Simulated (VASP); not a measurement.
# The band structure of Mg₂Ge, by element

Mg₂Ge in the cubic space group Fm3̄m, with a = 6.369 Å. An HSE06 calculation with spin–orbit coupling by VASP (a plane-wave cutoff of 360 eV and 4 × 4 × 4 k-points). The size of the dots shows how much of each state lies on each element, as shares of the weight projected on atoms.

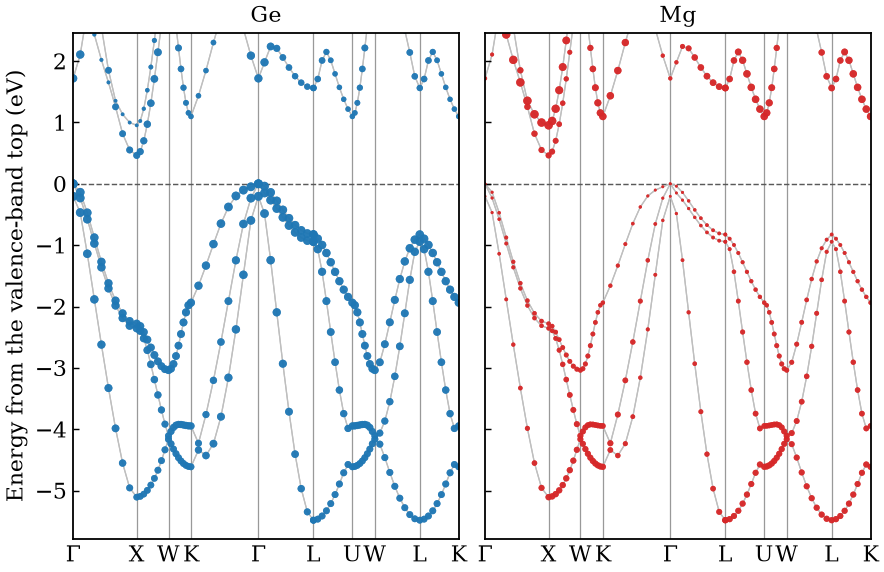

At the valence-band top, at Γ, 91 % of the weight lies on Ge and 9 % on Mg. At the conduction-band bottom, at X, 57 % of the weight lies on Ge and 43 % on Mg. On the lines shown, the highest filled state is at Γ, the lowest empty one at X. The gap between them is 0.46 eV and indirect; the smallest vertical gap is 1.72 eV, at Γ.

Run time: 22 min on 4 MPI ranks of Intel Xeon Platinum 8559C (Emerald Rapids), shared host (VASP, SCF and bands, HSE06, spin-orbit, Mg2Ge, 3 atoms, k-mesh 4×4×4, cutoff 360 eV).
